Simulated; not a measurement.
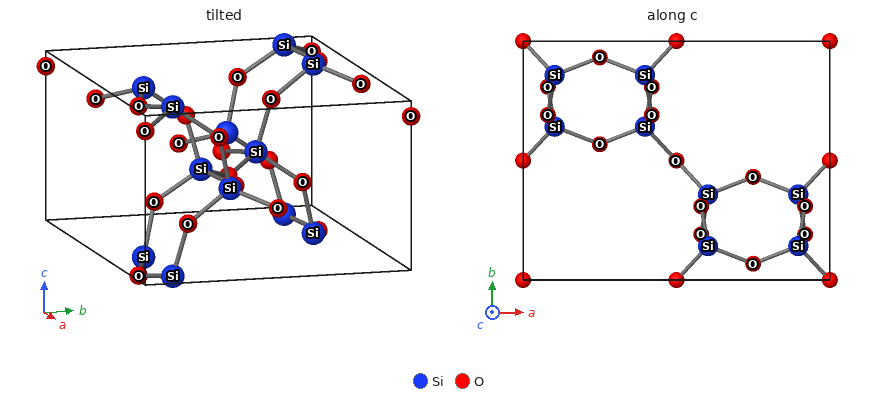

Drawn in the ball-and-stick manner and seen slightly off an axis and along the c axis. The wireframe shows the conventional unit cell.

Size of the cell: a = 10.22 Å, b = 7.96 Å, c = 4.96 Å, α = 90.00°, β = 90.00°, γ = 90.00°.

Pairs joined by sticks: O–Si up to 2.05 Å (cut-off distances).

The composition is SiO$_{2}$.

Which Bravais lattice does it have?

Answer. Body-centred orthorhombic.

What lies around O?

Answer. Two Si in a bent arrangement at about 1.6 Å.

In how many dimensions do the bonds extend?

Answer. The bonds build a three-dimensional framework.

Starting structure: a structure as deposited in the Crystallography Open Database. Earlier steps of the study may have refined or changed the cell and positions. A calculation with the program used it as input.

The run behind this (12 atoms in its input) took 3.2 min of wall time on one thread of Arm Neoverse N1, with a peak memory of 1.2 GiB. The host was shared with other jobs. The program was a development build.
